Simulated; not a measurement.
# SiH4 (singlet): correlated methods under varied settings at distance H1–H2 along a hydrogen transfer = 0.887 Å

Aim: run SiH4 (singlet) at one geometry under a spread of methods and options, and see what each costs and gives.

Program: an electronic-structure code, Gaussian basis. Level of theory: the settings change from run to run. These are calculated values, not measurements.

10 further runs of the same task are left out: 1 for a mislabelled method, 9 that didn't finish.

## (1) The system

The geometry derives from fragments relaxed apart (PBE0/def2-TZVP) and kept rigid, so it is no stationary point. A hydrogen atom is moved between rigid fragments.

5 atoms, charge 0, spin multiplicity 1.

Atoms are counted from 1 here; the program's logs count them from 0.

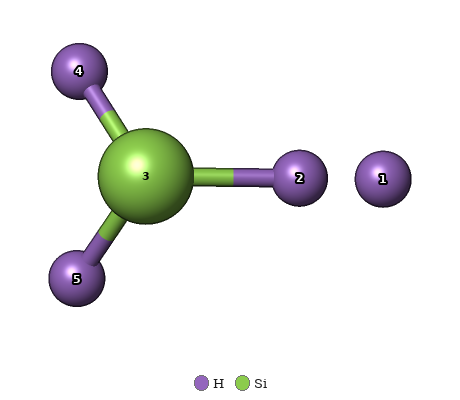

The structure; hydrogen purple, silicon green; atoms are numbered from 1 in the order of the file.

Coordinates:

```xyz
5

H    -2.4243    0.0549    0.0000
H    -1.5373    0.0549    0.0000
Si    0.0917    0.0549    0.0000
H     0.7038   -0.8194    1.0900
H     0.7038   -0.8194   -1.0900
```

## (2) NEVPT4(SD)(2,3)/STO-3G

Contents of in.yaml:

```yaml
crystal:
  periodic: [false, false, false]
  atoms:
    - {symbol: H, position_ang: [-2.424341, 0.054876, 0.000000]}
    - {symbol: H, position_ang: [-1.537341, 0.054876, 0.000000]}
    - {symbol: Si, position_ang: [0.091659, 0.054876, 0.000000]}
    - {symbol: H, position_ang: [0.703839, -0.819409, 1.090012]}
    - {symbol: H, position_ang: [0.703839, -0.819409, -1.090012]}
basis:
  gaussian: {orbitals: STO-3G}
correlation: {method: fic_nevpt4_sd, electrons: outside_noble_gas, active_space: {window: {electrons: 2, orbitals: 3}}}
accuracy: high
```

Started as:

```sh
dft run in.yaml --threads 1 --pin off --events-out ev --progress --plain --max-ram 2393MiB
```

Standard output:

```text
Functional definition: HF
  name "HF"
  cite "Fock, Z. Phys. 61, 126 (1930) doi:10.1007/BF01340294"
  parent pbe
  exchange = exact_x
  correlation = 0
201 factors; integrals over basis functions are off by at most 1.6e-8 eV
mean field evaluation 1: about -7828.9038 eV, gradient 8.4e0 eV
mean field evaluation 2: about -7828.9221 eV, gradient 8.4e0 eV
mean field evaluation 4: about -7829.2919 eV, gradient 4.9e-1 eV
mean field evaluation 8: about -7829.2939 eV, gradient 6.3e-7 eV
mean field -7829.29394286 eV, -287.7212455142 hartree, gradient 3.2e-8 eV, S^2 0.000000; 0 other end points of the search recorded, 0 dependent functions left out; unrestricted orbitals would lower it
reference -7829.29394286 eV, -287.7212455142 hartree; 9, 9 occupied and 4, 4 virtual orbitals, 201 factors
state -7829.95059939 eV, -287.7453771966 hartree
state -7829.95059939 eV, -287.7453771966 hartree; corrected -7831.59101458 eV, -287.8056613427 hartree
Total energy: -7831.59101458 eV, -287.8056613427 hartree
```

It took 0.33 s on 1 thread of Arm Neoverse V1, shared host.

From the report: 5 determinants; active occupations 1.91, 0.09, 0.00.

## (3) NEVPT4(SD)(6,7)/STO-3G

in.yaml, as its differences from that of step 2:

```diff
@@ -10,3 +10,3 @@
   gaussian: {orbitals: STO-3G}
-correlation: {method: fic_nevpt4_sd, electrons: outside_noble_gas, active_space: {window: {electrons: 2, orbitals: 3}}}
-accuracy: high
+correlation: {method: fic_nevpt4_sd, electrons: valence, active_space: {window: {electrons: 6, orbitals: 7}}}
+scf: {lower_state_search: off}
```

Launched as before.

Standard output, shortened:

```text
Functional definition: HF
  name "HF"
  cite "Fock, Z. Phys. 61, 126 (1930) doi:10.1007/BF01340294"
  parent pbe
[...]
142 factors; integrals over basis functions are off by at most 2.4e-5 eV
[...]
mean field -7829.29389451 eV, -287.7212437373 hartree, gradient 2.2e-6 eV, S^2 0.000000; 0 other end points of the search recorded, 0 dependent functions left out
reference -7829.29389451 eV, -287.7212437373 hartree; 9, 9 occupied and 4, 4 virtual orbitals, 142 factors
state -7831.14156997 eV, -287.7891445578 hartree
state -7831.14156997 eV, -287.7891445578 hartree; corrected -7831.64935385 eV, -287.8078052712 hartree
Total energy: -7831.64935385 eV, -287.8078052712 hartree
Checks for a lower state left out: stability, starts, cluster_reference, orbital_swaps, neighbouring_geometries, increment
```

Run time: 0.93 s. Hardware: 1 thread of Arm Neoverse V1, shared host.

From the report: 625 determinants; active occupations 1.97, 1.97, 1.89, 0.09, 0.03, 0.02, 0.01.

## (4) CISDT/6-31G*

in.yaml, as its differences from that of step 3:

```diff
@@ -9,4 +9,4 @@
 basis:
-  gaussian: {orbitals: STO-3G}
-correlation: {method: fic_nevpt4_sd, electrons: valence, active_space: {window: {electrons: 6, orbitals: 7}}}
+  gaussian: {orbitals: "6-31G*"}
+correlation: {active_space: {ras: {orbitals: [4, 0, 18], electrons: 8, max_holes: 3, max_particles: 3}, fixed_orbitals: true}}
 scf: {lower_state_search: off}
```

Same command.

Standard output:

```text
Functional definition: HF
  name "HF"
  cite "Fock, Z. Phys. 61, 126 (1930) doi:10.1007/BF01340294"
  parent pbe
  exchange = exact_x
  correlation = 0
these checks for a lower state are left out or cut short: stability, starts, cluster_reference, orbital_swaps, neighbouring_geometries, increment
293 factors; integrals over basis functions are off by at most 7.4e-4 eV
mean field evaluation 1: about -7919.9674 eV, gradient 9.4e0 eV
mean field evaluation 2: about -7919.9699 eV, gradient 9.4e0 eV
mean field evaluation 4: about -7920.4692 eV, gradient 5.2e-1 eV
mean field evaluation 8: about -7920.4713 eV, gradient 4.5e-6 eV
mean field -7920.47126733 eV, -291.0719503862 hartree, gradient 1.7e-6 eV, S^2 0.000000; 0 other end points of the search recorded, 0 dependent functions left out
reference -7920.47126733 eV, -291.0719503862 hartree; 9, 9 occupied and 18, 18 virtual orbitals, 293 factors
state -7923.87238596 eV, -291.1969391904 hartree
Total energy: -7923.87238596 eV, -291.1969391904 hartree
Checks for a lower state left out: stability, starts, cluster_reference, orbital_swaps, neighbouring_geometries, increment
```

Wall time 0.66 s (1 thread of Arm Neoverse V1, shared host).

From the report: 73,055 determinants.

## (5) CASSCF(4,3)/6-31G*

in.yaml, as its differences from that of step 4:

```diff
@@ -10,3 +10,4 @@
   gaussian: {orbitals: "6-31G*"}
-correlation: {active_space: {ras: {orbitals: [4, 0, 18], electrons: 8, max_holes: 3, max_particles: 3}, fixed_orbitals: true}}
+correlation: {active_space: {window: {electrons: 4, orbitals: 3}}}
 scf: {lower_state_search: off}
+output: {forces: true}
```

Launched as before.

Standard output, shortened:

```text
Functional definition: HF
  name "HF"
  cite "Fock, Z. Phys. 61, 126 (1930) doi:10.1007/BF01340294"
  parent pbe
[...]
293 factors; integrals over basis functions are off by at most 7.4e-4 eV
[...]
mean field -7920.47126733 eV, -291.0719503862 hartree, gradient 1.7e-6 eV, S^2 0.000000; 0 other end points of the search recorded, 0 dependent functions left out
reference -7920.47126733 eV, -291.0719503862 hartree; 9, 9 occupied and 18, 18 virtual orbitals, 293 factors
state -7921.15882259 eV, -291.0972175759 hartree
[...]
Total energy: -7921.15882259 eV, -291.0972175759 hartree
Atom 0 at    -2.424341     0.054876     0.000000 Å, force     0.682843    -0.672938    -0.000000 eV/Å
Atom 1 at    -1.537341     0.054876     0.000000 Å, force    -2.594412     0.482132     0.000000 eV/Å
Atom 2 at     0.091659     0.054876     0.000000 Å, force     3.119865    -0.052060     0.000000 eV/Å
Atom 3 at     0.703839    -0.819409     1.090012 Å, force    -0.604148     0.121433    -0.028067 eV/Å
Atom 4 at     0.703839    -0.819409    -1.090012 Å, force    -0.604148     0.121433     0.028067 eV/Å
Dipole moment:    -0.133163    -0.023436    -0.000000 e Å
Checks for a lower state left out: stability, starts, cluster_reference, orbital_swaps, neighbouring_geometries, increment
```

Wall time 0.27 s (1 thread of Arm Neoverse V1, shared host).

From the report: 9 determinants; active occupations 2.00, 1.90, 0.10.

## (6) CCSD(T) on UHF/6-31G*

in.yaml, as its differences from that of step 5:

```diff
@@ -10,4 +10,3 @@
   gaussian: {orbitals: "6-31G*"}
-correlation: {active_space: {window: {electrons: 4, orbitals: 3}}}
-scf: {lower_state_search: off}
-output: {forces: true}
+magnetization: {spin_polarized: true, initial_magnetization: 0}
+correlation: {method: ccsd_t, electrons: valence, diis_vectors: 2}
```

Same command.

Standard output, shortened:

```text
Functional definition: HF
  name "HF"
  cite "Fock, Z. Phys. 61, 126 (1930) doi:10.1007/BF01340294"
  parent pbe
[...]
293 factors; integrals over basis functions are off by at most 7.4e-4 eV
[...]
mean field -7920.73857875 eV, -291.0817738998 hartree, gradient 1.6e-6 eV, S^2 0.611966; 4 other end points of the search recorded, 0 dependent functions left out
determinant -7920.73857875 eV, -291.0817738998 hartree, with singles and doubles -7923.89104589 eV, -291.1976249301 hartree
determinant -7918.92298723 eV, -291.0150521420 hartree, with singles and doubles -7922.35194467 eV, -291.1410640036 hartree
determinant -7920.47126733 eV, -291.0719503862 hartree, with singles and doubles -7923.98632206 eV, -291.2011262649 hartree
5 core orbitals not correlated: weight in the atoms' cores, before any rotation towards them, 1.000 or more for the frozen orbitals, at most 0.000 for the correlated occupied ones
reference -7920.73857875 eV, -291.0817738998 hartree; 4, 4 occupied and 18, 18 virtual orbitals, 293 factors
second order -2.18543472 eV of doubles, -0.00000000 eV of singles
cycle   1  -3.15253581 eV  change   -6.9e-5 eV  update   9.0e-3
[...]
cycle  18  -3.19586034 eV  change    7.2e-6 eV  update   5.1e-6
perturbative correction -0.10587033 eV, -0.0038906630 hartree
Total energy: -7924.04030943 eV, -291.2031102641 hartree
```

It took 0.84 s on 1 thread of Arm Neoverse V1, shared host.

From the report: ⟨S²⟩ of the determinant 0.612 (pure singlet: 0.00); correlation -3.3017 eV; T1 0.098; largest double amplitude 0.17. The determinant is far from a pure spin state, so its energy mixes those of several spin states (harmless only where they are near-degenerate, as at dissociation).

## (7) CCSDT(Q)/B on UHF/def2-mTZVP

in.yaml, as its differences from that of step 6:

```diff
@@ -9,4 +9,5 @@
 basis:
-  gaussian: {orbitals: "6-31G*"}
+  gaussian: {orbitals: def2-mTZVP}
 magnetization: {spin_polarized: true, initial_magnetization: 0}
-correlation: {method: ccsd_t, electrons: valence, diis_vectors: 2}
+correlation: {method: ccsdt_q_b, electrons: outside_noble_gas}
+accuracy: high
```

Same command.

Standard output, shortened:

```text
Functional definition: HF
  name "HF"
  cite "Fock, Z. Phys. 61, 126 (1930) doi:10.1007/BF01340294"
  parent pbe
[...]
629 factors; integrals over basis functions are off by at most 3.6e-9 eV
[...]
mean field -7921.27916242 eV, -291.1016399829 hartree, gradient 3.0e-8 eV, S^2 0.605634; 4 other end points of the search recorded, 0 dependent functions left out
determinant -7921.27916242 eV, -291.1016399829 hartree, with singles and doubles -7924.44114992 eV, -291.2178408806 hartree
determinant -7919.51579598 eV, -291.0368374618 hartree, with singles and doubles -7922.94491257 eV, -291.1628551718 hartree
determinant -7921.02345933 eV, -291.0922430677 hartree, with singles and doubles -7924.54236163 eV, -291.2215603421 hartree
5 core orbitals not correlated: weight in the atoms' cores, before any rotation towards them, 1.000 or more for the frozen orbitals, at most 0.000 for the correlated occupied ones
reference -7921.27916242 eV, -291.1016399829 hartree; 4, 4 occupied and 25, 25 virtual orbitals, 629 factors
second order -2.21226888 eV of doubles, -0.00000000 eV of singles
cycle   1  -2.70595234 eV  change   -4.9e-1 eV  update   7.3e-2
[...]
cycle  36  -3.36979832 eV  change   2.3e-10 eV  update  1.6e-10
perturbative correction -0.00474537 eV, -0.0001743892 hartree
Total energy: -7924.65370611 eV, -291.2256521763 hartree
```

Run time: 14 s. Hardware: 1 thread of Arm Neoverse V1, shared host.

From the report: ⟨S²⟩ of the determinant 0.606 (pure singlet: 0.00); correlation -3.3745 eV; T1 0.122; largest double amplitude 0.22. The determinant is far from a pure spin state, so its energy mixes those of several spin states (harmless only where they are near-degenerate, as at dissociation).

## (8) All runs side by side

```csv
level,correlated,functions,energy (eV),time
"NEVPT4(SD)(2,3)/STO-3G",outside noble gas,13,-7831.5910,0.33 s
"NEVPT4(SD)(6,7)/STO-3G",valence,13,-7831.6494,0.93 s
CISDT/6-31G*,outside noble gas,27,-7923.8724,0.66 s
"CASSCF(4,3)/6-31G*",,27,-7921.1588,0.27 s
CCSD(T) on UHF/6-31G*,valence,27,-7924.0403,0.84 s
CCSDT(Q)/B on UHF/def2-mTZVP,outside noble gas,34,-7924.6537,14 s
```

## (9) What came out

| quantity | value |
| --- | --- |
| runs | 6 |
| quickest | CASSCF(4,3)/6-31G*, 0.27 s |
| slowest | CCSDT(Q)/B on UHF/def2-mTZVP, 14 s |

In words: Total energies in different bases, with other cores or another treatment of relativity can't be set against each other. CCSDT(Q)/B on UHF/def2-mTZVP took 50 times as long as CASSCF(4,3)/6-31G*; the jobs differ in more than the method.
